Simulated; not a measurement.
# P_F in MgF2 (P4_2/mnm), charge +1

How does the lattice of MgF2 (P4_2/mnm) respond to P_F at charge +1, and which states lie at the filling edge? The model is a cell of 72 host atoms with 1 F taken out and 1 P put in.

Method: plane-wave PAW DFT, PBEsol; relaxation and single points of a defect supercell at fixed charge in a uniform background.

## (1) Set-up

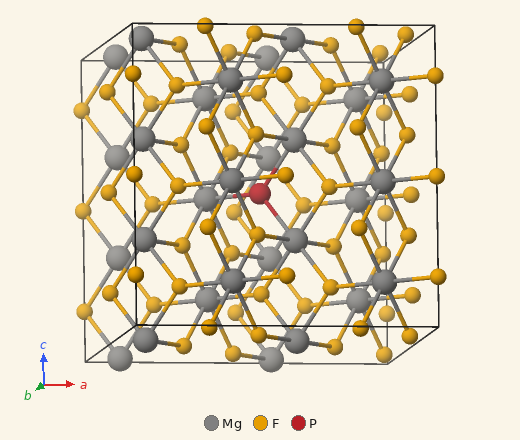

The cell as given, slightly off an axis (magnesium grey, fluorine orange, phosphorus red). Bonds to atoms that aren't drawn are left out. Some periodic images of atoms are drawn too.

The cell holds 72 atoms: 24 Mg, 47 F and 1 P. Its edges and angles: a = 9.279 Å, b = 9.279 Å, c = 9.191 Å, α = 90.0°, β = 90.0°, γ = 90.0°. It derives from MgF2 (space group P4_2/mnm). Nearest the centre at fractional (0.402, 0.598, 0.500): P28 at 0.00 Å, Mg25 at 1.99 Å, Mg62 at 2.00 Å, Mg68 at 2.00 Å, F48 at 2.58 Å, F29 at 2.82 Å, F15 at 2.82 Å, F35 at 2.82 Å. The cell carries charge +1.

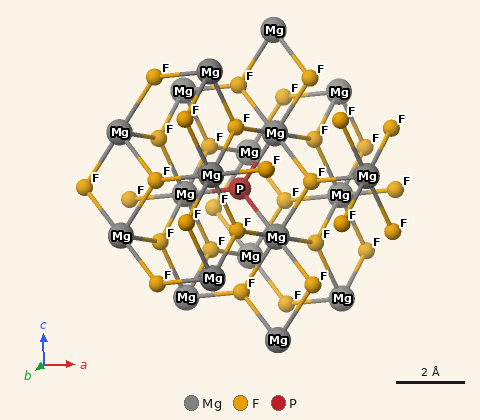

The atoms within 5 Å of the centre.

Coordinates:

```xyz
72
Lattice="9.2787 0.0000 0.0000 0.0000 9.2787 0.0000 0.0000 0.0000 9.1909" Properties=species:S:1:pos:R:3 pbc="T T T"
Mg    2.3197    2.3197    1.5318
Mg    0.0000    0.0000    0.0000
F     3.2315    3.2315    0.0000
F     3.7276    0.9118    1.5318
F     1.4079    1.4079    0.0000
F     0.9118    3.7276    1.5318
Mg    2.3197    2.3197    4.5955
Mg    0.0000    0.0000    3.0636
F     3.2315    3.2315    3.0636
F     3.7276    0.9118    4.5955
F     1.4079    1.4079    3.0636
F     0.9118    3.7276    4.5955
Mg    2.3197    2.3197    7.6591
Mg    0.0000    0.0000    6.1273
F     3.2315    3.2315    6.1273
F     3.7276    0.9118    7.6591
F     1.4079    1.4079    6.1273
F     0.9118    3.7276    7.6591
Mg    2.3197    6.9591    1.5318
Mg    0.0000    4.6394    0.0000
F     3.2315    7.8709    0.0000
F     3.7276    5.5512    1.5318
F     1.4079    6.0472    0.0000
F     0.9118    8.3669    1.5318
Mg    2.3197    6.9591    4.5955
Mg    0.0000    4.6394    3.0636
F     3.2315    7.8709    3.0636
P     3.7276    5.5512    4.5955
F     1.4079    6.0472    3.0636
F     0.9118    8.3669    4.5955
Mg    2.3197    6.9591    7.6591
Mg    0.0000    4.6394    6.1273
F     3.2315    7.8709    6.1273
F     3.7276    5.5512    7.6591
F     1.4079    6.0472    6.1273
F     0.9118    8.3669    7.6591
Mg    6.9591    2.3197    1.5318
Mg    4.6394    0.0000    0.0000
F     7.8709    3.2315    0.0000
F     8.3669    0.9118    1.5318
F     6.0472    1.4079    0.0000
F     5.5512    3.7276    1.5318
Mg    6.9591    2.3197    4.5955
Mg    4.6394    0.0000    3.0636
F     7.8709    3.2315    3.0636
F     8.3669    0.9118    4.5955
F     6.0472    1.4079    3.0636
F     5.5512    3.7276    4.5955
Mg    6.9591    2.3197    7.6591
Mg    4.6394    0.0000    6.1273
F     7.8709    3.2315    6.1273
F     8.3669    0.9118    7.6591
F     6.0472    1.4079    6.1273
F     5.5512    3.7276    7.6591
Mg    6.9591    6.9591    1.5318
Mg    4.6394    4.6394    0.0000
F     7.8709    7.8709    0.0000
F     8.3669    5.5512    1.5318
F     6.0472    6.0472    0.0000
F     5.5512    8.3669    1.5318
Mg    6.9591    6.9591    4.5955
Mg    4.6394    4.6394    3.0636
F     7.8709    7.8709    3.0636
F     8.3669    5.5512    4.5955
F     6.0472    6.0472    3.0636
F     5.5512    8.3669    4.5955
Mg    6.9591    6.9591    7.6591
Mg    4.6394    4.6394    6.1273
F     7.8709    7.8709    6.1273
F     8.3669    5.5512    7.6591
F     6.0472    6.0472    6.1273
F     5.5512    8.3669    7.6591
```

The host's dielectric constants go in as inputs: (2.03, 2.03, 2.06) for the electrons alone, (5.73, 5.73, 4.84) with the ions, from a response run on this crystal (DFPT, PBEsol) at that run's own cell.

The cell's shortest repeat is 9.2 Å.

The run is spin-polarised, with the moment locked to 3 μB.

## (2) Geometry, PBEsol

Each atom starts 0.05 Å or so off its site in a random direction: a symmetric start keeps its symmetry, and would miss off-centre moves and Jahn–Teller distortions. Forces are taken at one point at (¼, ¼, ¼). The cell holds 1 electron fewer than the neutral one, with a uniform background that keeps it neutral on the whole. The moment is locked at 3 μB to get this spin state; other moments, where tried, are runs of their own.

qp1_M3.relax/input.yaml reads:

```yaml
crystal:
  lattice:
    - [4.63936861, 0.0, 0.0]
    - [0.0, 4.63936861, 0.0]
    - [0.0, 0.0, 3.06364118]
  atoms:
    - { symbol: Mg, position: [0.5, 0.5, 0.5] }
    - { symbol: Mg, position: [0.0, 0.0, 0.0] }
    - { symbol: F, position: [0.69653738, 0.69653738, 0.0] }
    - { symbol: F, position: [0.80346262, 0.19653738, 0.5] }
    - { symbol: F, position: [0.30346262, 0.30346262, 0.0] }
    - { symbol: F, position: [0.19653738, 0.80346262, 0.5] }
  supercell: [2, 2, 3]
  defects: [{ substitution: { at: 27, symbol: P } }]
total_charge: 1
basis:
  ecutwfc: 420
  xc_grid: 2
hamiltonian:
  xc: pbesol
  pseudopotentials: { kind: paw, paw: { folder: soft_1 }, xc_functional: pbe }
kpoints:
  mp_grid: { grid: [1, 1, 1], shift: [0.25, 0.25, 0.25] }
magnetization:
  spin_polarized: true
  initial_magnetization: 3
  spin_locking: { lock_magnetization: hard }
scf:
  occupations: { method: fixed }
  max_iter: 60
output:
  forces: true
  charged_corrections: { epsilon: [2.03, 2.03, 2.06], static_epsilon: [5.73, 5.73, 4.84] }
relax:
  f_tol: 0.02
  max_steps: 80
  random_displacement: { amplitude: 0.05, seed: 608 }
checkpoint:
  write: "../qp1_M3.relax.run"
  compress: false
  write_wavefunctions: true
  write_every: 100000
```

Run with:

```
$ dft run input.yaml --threads 4 --pin off --max-ram 15073MiB --backend cpu --events-out ev --progress --plain --runs-dir out
```

Numbers of over 12 decimals in the logs are rounded to 6 here.

What it wrote:

```text
[... repeated set-up lines and file paths are left out, and long positions are rounded to six places ...]
Engine: dft, aarch64-unknown-linux-gnu
Pseudopotentials: kind: paw
Pseudopotential: Mg, paw, valence charge 10, recommended cutoff 420 eV (normal), soft_1/Mg.paw
Pseudopotential: F, paw, valence charge 7, recommended cutoff 420 eV (normal), soft_1/F.paw
Pseudopotential: P, paw, valence charge 5, recommended cutoff 420 eV (normal), soft_1/P.paw
Functional definition: PBEsol
  exchange = pbesol_x
  correlation = pbesol_c
Crystal: 72 atoms, lattice volume = 791.292 Å³
Basis set: ecut = 420 eV, 15483 PW (Γ), exchange–correlation on 128×128×128 points (8 copies of the dense FFT grid, shifted against one another)
Bands: 360, of which v1, the nominal top of the filled ones, is band 287 counted from 1 (286 counted from 0)
Symmetry: 1 space group operations
k-points: 1
Non-local potential: Mg, projectors of the file, l = 0: 3, l = 1: 2, l = 2: 1
Non-local potential: F, projectors of the file, l = 0: 2, l = 1: 2, l = 2: 1
Non-local potential: P, projectors of the file, l = 0: 2, l = 1: 2, l = 2: 1
PAW form: soft (Blöchl's): semilocal exchange-correlation on the pseudo side does not see the compensation charge
PAW frozen core: Mg, regenerated for the run's functional, and the local potential with it (the file was generated under x = pbe(κ = 0.804, μ = 0.219515), c = pbe(β = 0.066725))
PAW frozen core: F, regenerated for the run's functional, and the local potential with it (the file was generated under x = pbe(κ = 0.804, μ = 0.219515), c = pbe(β = 0.066725))
PAW frozen core: P, regenerated for the run's functional, and the local potential with it (the file was generated under x = pbe(κ = 0.804, μ = 0.219515), c = pbe(β = 0.066725))
PAW one-centre angular grid: Mg, 110 points (default); XC on 64 Gauss nodes
PAW one-centre angular grid: F, 110 points (default); XC on 64 Gauss nodes
PAW one-centre angular grid: P, 110 points (default); XC on 64 Gauss nodes
Initial density: superposition of atomic densities (chi_scale 0.1, normalization cell, long waves kept (reshape's long-wave potential 0.67 eV rms))
Starting moments: Σ|m| = 3 μB on 72 of 72 sites
Initial wavefunctions: pseudopotential atomic-orbital guess
Functional: x = pbesol(κ = 0.804, μ = 0.123457), c = pbesol(β = 0.046)
SCF iter   1: F=—  HF=-84400.533516 eV  |F-HF|=—  |Δ(HF+E_count)|=         —  Δρ=7.33e-2 (↑6.03e-2 ↓7.33e-2)  dr2=1.48e2  dr2_m=1.55e0  M=3.000 μB ∫|m|=3.133 μB  β_m=0.30  ethr=3.10e-3  ⟨swp⟩=7.0  Hψ=2176  notcnv=0  defer=134
preconditioner: auto → Resta (q_TF=auto, 2.585 Å⁻¹)  ε∞=3.1  [insulator: Δε(μ)=0.019 eV  Ē_g=17.674 eV  n_scr=250 (ndim 8)  ℏωp=25.8 eV  f_vac=0.003  ε∞_Penn≈3.1]
spin=Collinear: Resta preconditioning applied to the charge; magnetization (m = ρ↑ − ρ↓) channel mixes plain (no charge-response kernel on spin).
SCF iter   2: F=—  HF=-84372.092356 eV  |F-HF|=—  |Δ(HF+E_count)|=    2.84e1  Δρ=4.08e-2 (↑3.47e-2 ↓4.08e-2)  dr2=3.30e1  dr2_m=1.01e0  M=3.000 μB ∫|m|=3.253 μB  β_m=0.38  ethr=3.10e-3  ⟨swp⟩=3.0  Hψ=1305  notcnv=0  defer=141
SCF iter   3: F=—  HF=-84365.686410 eV  |F-HF|=—  |Δ(HF+E_count)|=    6.41e0  Δρ=2.16e-2 (↑1.93e-2 ↓2.16e-2)  dr2=1.07e1  dr2_m=3.96e-1  M=3.000 μB ∫|m|=3.215 μB  β_m=0.55  ethr=3.10e-3  ⟨swp⟩=2.0  Hψ=1296  notcnv=0  defer=141
SCF iter   4: F=—  HF=-84363.798464 eV  |F-HF|=—  |Δ(HF+E_count)|=    1.89e0  Δρ=7.49e-3 (↑6.91e-3 ↓7.49e-3)  dr2=1.62e0  dr2_m=1.58e-2  M=3.000 μB ∫|m|=3.129 μB  β_m=0.57  ethr=1.87e-3  ⟨swp⟩=2.5  Hψ=1275  notcnv=0  defer=142
SCF iter   5: F=—  HF=-84363.450964 eV  |F-HF|=—  |Δ(HF+E_count)|=   3.47e-1  Δρ=2.25e-3 (↑2.05e-3 ↓2.25e-3)  dr2=1.27e-1  dr2_m=1.60e-3  M=3.000 μB ∫|m|=3.097 μB  β_m=0.67  ethr=2.82e-4  ⟨swp⟩=3.0  Hψ=1062  notcnv=0  defer=142
SCF iter   6: F=—  HF=-84363.467571 eV  |F-HF|=—  |Δ(HF+E_count)|=   1.66e-2  Δρ=1.06e-3 (↑1.00e-3 ↓1.06e-3)  dr2=2.20e-2  dr2_m=3.46e-4  M=3.000 μB ∫|m|=3.086 μB  β_m=0.67  ethr=2.21e-5  ⟨swp⟩=3.5  Hψ=1161  notcnv=0  defer=143
SCF iter   7: F=—  HF=-84363.472725 eV  |F-HF|=—  |Δ(HF+E_count)|=   5.15e-3  Δρ=4.12e-4 (↑3.60e-4 ↓4.12e-4)  dr2=3.25e-3  dr2_m=7.67e-5  M=3.000 μB ∫|m|=3.084 μB  β_m=0.74  ethr=3.84e-6  ⟨swp⟩=2.5  Hψ=967  notcnv=0  defer=143
SCF iter   8: F=—  HF=-84363.477169 eV  |F-HF|=—  |Δ(HF+E_count)|=   4.44e-3  Δρ=1.07e-4 (↑1.00e-4 ↓1.07e-4)  dr2=2.56e-4  dr2_m=2.72e-6  M=3.000 μB ∫|m|=3.083 μB  β_m=0.75  ethr=5.67e-7  ⟨swp⟩=2.0  Hψ=1105  notcnv=0  defer=143
SCF iter   9: F=—  HF=-84363.477329 eV  |F-HF|=—  |Δ(HF+E_count)|=   1.61e-4  Δρ=5.62e-5 (↑4.72e-5 ↓5.62e-5)  dr2=6.27e-5  dr2_m=6.09e-7  M=3.000 μB ∫|m|=3.083 μB  β_m=0.75  ethr=4.47e-8  ⟨swp⟩=2.0  Hψ=962  notcnv=0  defer=143
SCF iter  10: F=-84363.477362 eV  HF=-84363.477360 eV  |F-HF|=1.52e-6  |Δ(HF+E_count)|=   3.11e-5  Δρ=1.52e-5 (↑1.42e-5 ↓1.52e-5)  dr2=4.21e-6  dr2_m=1.09e-7  M=3.000 μB ∫|m|=3.083 μB  ethr=1.75e-9  ⟨swp⟩=2.5  Hψ=2405  notcnv=0
SCF 1 converged in 10 iterations: F = -84363.477362 eV  dr2 = 4.21e-6
  greatest PAW one-centre occupation: 1.000 electrons in one spin orbital (limit 2), on the Mg atom at site 61 (counted from 0), in its partial waves of l = 1
relax step   1: F+E_penalty+E_count = -84363.47736189 eV  Δ(F+E_penalty+E_count) = +0.000e0 eV  max|allowed force component| = 6.535e0 eV/Å  Δτ_max = 0.0000 Å  (10 SCF iters, dr2 threshold 1.00e-5 eV, accepted)
[... the SCF cycles and remarks between the steps are left out from here to the last step ...]
relax step   2: F+E_penalty+E_count = -84367.03334076 eV  Δ(F+E_penalty+E_count) = -3.556e0 eV  max|allowed force component| = 2.701e0 eV/Å  Δτ_max = 0.1981 Å  (6 SCF iters, dr2 threshold 1.00e-4 eV, accepted)
relax step   3: F+E_penalty+E_count = -84368.52621117 eV  Δ(F+E_penalty+E_count) = -1.493e0 eV  max|allowed force component| = 7.769e-1 eV/Å  Δτ_max = 0.1958 Å  (6 SCF iters, dr2 threshold 1.00e-4 eV, accepted)
relax step   4: F+E_penalty+E_count = -84368.89858192 eV  Δ(F+E_penalty+E_count) = -3.724e-1 eV  max|allowed force component| = 3.521e-1 eV/Å  Δτ_max = 0.2000 Å  (7 SCF iters, dr2 threshold 4.99e-5 eV, accepted)
relax step   5: F+E_penalty+E_count = -84368.99626794 eV  Δ(F+E_penalty+E_count) = -9.769e-2 eV  max|allowed force component| = 3.545e-1 eV/Å  Δτ_max = 0.1912 Å  (7 SCF iters, dr2 threshold 1.03e-5 eV, accepted)
relax step   6: F+E_penalty+E_count = -84369.07569042 eV  Δ(F+E_penalty+E_count) = -7.942e-2 eV  max|allowed force component| = 2.021e-1 eV/Å  Δτ_max = 0.2000 Å  (6 SCF iters, dr2 threshold 2.58e-5 eV, accepted)
relax step   7: F+E_penalty+E_count = -84369.11112717 eV  Δ(F+E_penalty+E_count) = -3.544e-2 eV  max|allowed force component| = 6.642e-2 eV/Å  Δτ_max = 0.0963 Å  (6 SCF iters, dr2 threshold 1.33e-5 eV, accepted)
relax step   8: F+E_penalty+E_count = -84369.11328675 eV  Δ(F+E_penalty+E_count) = -2.160e-3 eV  max|allowed force component| = 1.238e-2 eV/Å  Δτ_max = 0.0369 Å  (7 SCF iters, dr2 threshold 4.76e-7 eV, accepted)
iter 1 solved again at ethr=3.38e-12 eV; its pass at ethr=3.10e-3 eV (dr2=1.94e-8 eV) is discarded
SCF iter   1: F=—  HF=-84369.113287 eV  |F-HF|=—  |Δ(HF+E_count)|=         —  Δρ=1.09e-6 (↑1.06e-6 ↓1.09e-6)  dr2=1.97e-8  dr2_m=2.35e-9  M=3.000 μB ∫|m|=3.052 μB  β_m=0.30  ethr=3.38e-12  ⟨swp⟩=2.0  Hψ=2319  notcnv=0  defer=139
SCF iter   2: F=-84369.113287 eV  HF=-84369.113287 eV  |F-HF|=1.03e-8  |Δ(HF+E_count)|=   6.39e-9  Δρ=7.60e-7 (↑7.00e-7 ↓7.60e-7)  dr2=9.93e-9  dr2_m=1.43e-9  M=3.000 μB ∫|m|=3.052 μB  ethr=3.38e-12  ⟨swp⟩=3.0  Hψ=1494  notcnv=0
SCF 9 converged in 2 iterations: F = -84369.113287 eV  dr2 = 9.93e-9
relax step   9: F+E_penalty+E_count = -84369.11328675 eV  Δ(F+E_penalty+E_count) = -4.220e-9 eV  max|allowed force component| = 1.238e-2 eV/Å  Δτ_max = 0.0000 Å  (2 SCF iters, accepted)
NSCF: frozen V_eff on 1 k-points
the band table was solved once a step of the walk had ended and its energy, with any forces and stress, was formed, with the checks that follow a solve (2966 applications of the Hamiltonian). They found nothing against the state; [...]
SCF converged after 2 iterations
Magnetization: 3.0000 μB (288.0000 up, 285.0000 down)
Absolute magnetization: 3.0469 μB (∫|ρ↑−ρ↓|, with the PAW one-centre terms)
Spin contamination: 0.0023 ħ² per cell (⟨S²⟩ above its minimum at these occupations)
Per-site moments (μB) at R_I (Å): [(8.089179704133184e-5, 0.816919), (1.7958570521710556e-5, 0.818374), (0.000276093, 0.820456), [... 69 left out ...]
Free energy (F): -84369.113287 eV
Harris-Foulkes:  -84369.113287 eV  (|F-HF|=1.03e-8)
Internal energy: -84369.113287 eV  (E = F + TS)
E sigma→0 (E₀):  -84369.113287 eV
Fermi energy:    4.822512 (↑ 4.822512, ↓ 2.319848) eV
--- Per-component energies (eV) ---
  E_band       = -9755.426544
  E_kinetic    = 11114.136174
  E_local      = -66223.235709  (includes V_loc(G=0)·N_el)
  E_nonlocal   = 8833.234276
  E_hartree    = 23241.217552
  E_xc         = -4297.380822
  E_vxc        = -5518.763494  (∫ρ·V_xc dr)
  E_paw        = -16817.591249  (= ΣΔE_a)
  E_vpaw       = -4443.260884  (= ΣTr[D̂ρ^β])
  E_aug_tail   = 0.029158  (compensation charges beyond the density's cutoff)
  E_ewald      = -40222.976264
  E_core_change = 3.453597  (= ΣΔE_core)
  E_smearing   = -0.000000  (= −TS)
  E_closure    = -0.000000  (closes the sum)
  E_deformation_potential = 13.025802  (in the stress; not in F)
  Σ components = -84369.113287   (vs F -84369.113287, Δ=0.00e0)
--- Forces (eV/Å), atoms counted from 1 ---
  atom   1  Mg    -0.00569848     0.00192231    -0.00158192
  atom   2  Mg     0.00099284     0.00437057    -0.00069550
  [... 12 atoms left out ...]
  atom  15  F      0.00238505    -0.00273986     0.00071684
  [... 9 atoms left out ...]
  atom  25  Mg     0.00086068    -0.00641477     0.00075920
  [... 2 atoms left out ...]
  atom  28  P     -0.00422946    -0.01238002     0.00061720
  atom  29  F     -0.00032829     0.00155973    -0.00048256
  [... 3 atoms left out ...]
  atom  33  F     -0.00264905     0.00744419     0.00452942
  [... 1 atom left out ...]
  atom  35  F     -0.00013642     0.00173123     0.00000304
  [... 12 atoms left out ...]
  atom  48  F     -0.00019908    -0.00335806    -0.00023247
  [... 13 atoms left out ...]
  atom  62  Mg    -0.00201905     0.00571576     0.00543322
  [... 5 atoms left out ...]
  atom  68  Mg    -0.00112936     0.00506978    -0.00530632
  [... 2 atoms left out ...]
  atom  71  F      0.00979457     0.00140818     0.00381976
  [... 1 atom left out ...]
  max |Σ_I F_I| component: 2.22e-5 eV/Å
--- Charged-cell corrections in eV (Makov–Payne, q = +1.000 e, ε = [5.730, 5.730, 4.840]) ---
  F (periodic)     = -84369.113287  (uncorrected; the corrections below are reported, never added to it)
  E_corr1          = +0.406973  (monopole, q²α_M/2ε̄L, of the cell on which ε is isotropic)
  F Makov-Payne    = -84368.706314  (F + E_corr1; no measured alignment; for a localised charge, not one spread in a band: unchecked)
  no potential alignment in this run, which stands beside a crystal: run the host's input off dft write-host-input, and read the two finished runs by dft place-levels (neither reads a slab, a wire or a sheet, whose cell leaves a vacuum)
--- Band table (eV) ---
  k-point 0 ↑: bands = ["-68.4252", "-68.4014", "-68.4007", "-68.2643", [... 352 left out ...] "17.9338", "17.9852", "18.0383", "18.0860"]
  k-point 0 ↓: bands = ["-68.4121", "-68.3907", "-68.3899", "-68.2644", [... 352 left out ...] "17.9609", "18.0274", "18.0770", "18.1198"]
--- Relaxed structure (9 steps of the walk, 9 accepted, 0 SCFs on fresh bases) ---
  F+E_penalty+E_count = -84369.11328675 eV   max|allowed force component| = 1.238e-2 eV/Å
  atoms:
    - { symbol: Mg, position: [0.248855, 0.248286, 0.165331] }
    - { symbol: Mg, position: [0.003253, -0.004429, 2.0686597766523765e-5] }
    [... 12 atoms left out ...]
    - { symbol: F, position: [0.349629, 0.347332, 0.666508] }
    [... 9 atoms left out ...]
    - { symbol: Mg, position: [0.203180, 0.766738, 0.500030] }
    [... 2 atoms left out ...]
    - { symbol: P, position: [0.448565, 0.669763, 0.500003] }
    - { symbol: F, position: [0.148879, 0.650324, 0.333155] }
    [... 3 atoms left out ...]
    - { symbol: F, position: [0.332111, 0.859226, 0.663178] }
    [... 1 atom left out ...]
    - { symbol: F, position: [0.148881, 0.650310, 0.666896] }
    [... 12 atoms left out ...]
    - { symbol: F, position: [0.593949, 0.394657, 0.500028] }
    [... 13 atoms left out ...]
    - { symbol: Mg, position: [0.516707, 0.473902, 0.316645] }
    [... 5 atoms left out ...]
    - { symbol: Mg, position: [0.516669, 0.473933, 0.683387] }
    [... 2 atoms left out ...]
    - { symbol: F, position: [0.666296, 0.636405, 0.668672] }
    [... 1 atom left out ...]
```

Run time: 3.9 min. Hardware: 4 threads of Arm Neoverse V1, shared host; peak memory 3.2 GiB; 15 min of CPU time.

Relaxation path:

```
step  energy less that of the first step (eV)  largest force component (eV/Å)
   1                                   0.0000                          6.5348
   2                                  -3.5560                          2.7013
   3                                  -5.0488                          0.7769
   4                                  -5.4212                          0.3521
   5                                  -5.5189                          0.3545
   6                                  -5.5983                          0.2021
   7                                  -5.6338                          0.0664
   8                                  -5.6359                          0.0124
   9                                  -5.6359                          0.0124
```

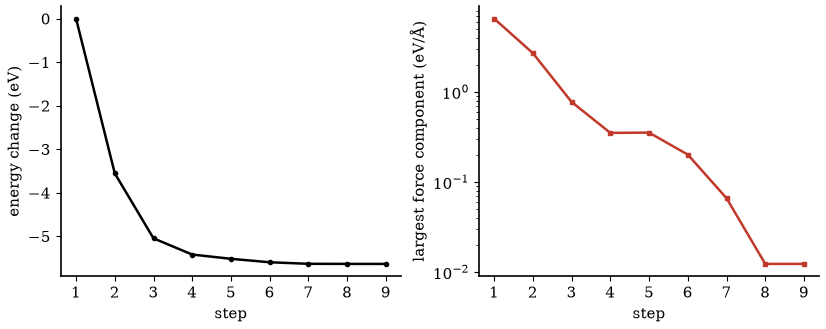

Energy and largest force along the relaxation.

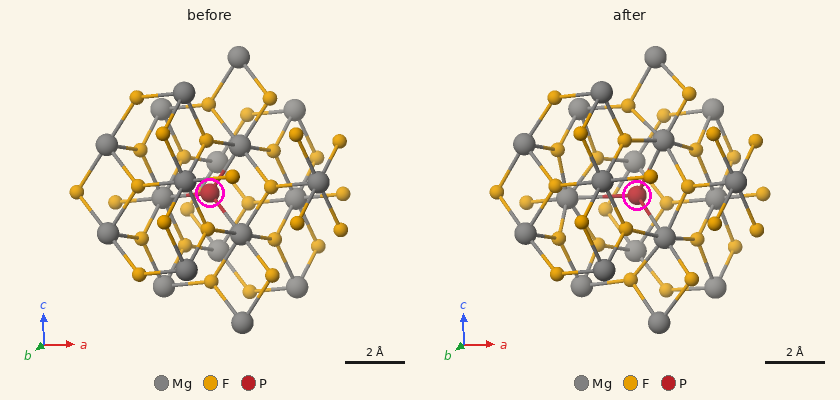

Before and after: the atoms that start within 5 Å of the centre. P28, which moves most, is ringed if it is among them.

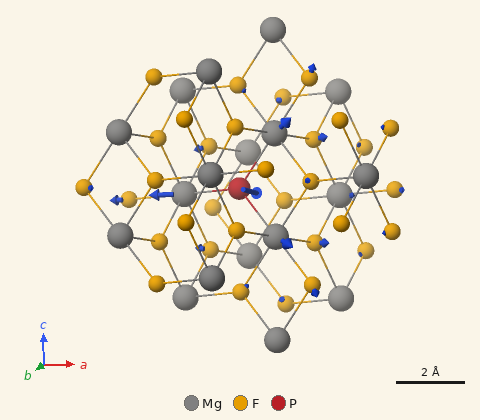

Displacements in the relaxation from the typed sites near the centre, exaggerated, the mean shift taken out; the longest in the cell stands for 0.80 Å.

The atoms that moved most (Å, from the sites as typed, ahead of the random displacement, the mean shift of all atoms taken out):

```
atom      dx      dy      dz  length
 P28   0.435   0.668   0.000   0.797
Mg25  -0.434   0.159   0.000   0.462
Mg62   0.156  -0.238  -0.154   0.323
Mg68   0.156  -0.238   0.154   0.323
 F30  -0.215   0.130   0.000   0.251
 F65   0.136  -0.138  -0.018   0.195
 F71   0.136  -0.138   0.018   0.195
 F33  -0.149   0.106  -0.032   0.186
```

The largest force component ends at 0.0124 eV/Å, within the tolerance of 0.02 eV/Å. The energy fell by 5.64 eV, counted from the randomly displaced start.

Neighbours of P28 at the end:

```
atom  distance (Å)
Mg25         2.448
 F27         2.551
 F33         2.551
Mg68         2.558
Mg62         2.558
 F71         2.565
 F65         2.565
 F66         2.577
```

(Part 1 of 2 ends here.)

[Logs are printed without paths, hosts, clocks, repeated set-up lines and the standing remarks that a program may print on its own settings, such as how far it seeks lower states.]

[Hosts, paths, dates, database ids (printed as entryN), source tags and the programs' standing remarks are cut or masked in the printed files.]

[A defect's name tells the site on which it was built; relaxed atoms can leave that site.]

[For some hosts the program warned that the k-mesh of the response run may be too coarse for force constants and the static dielectric constant; such warnings are not shown here.]
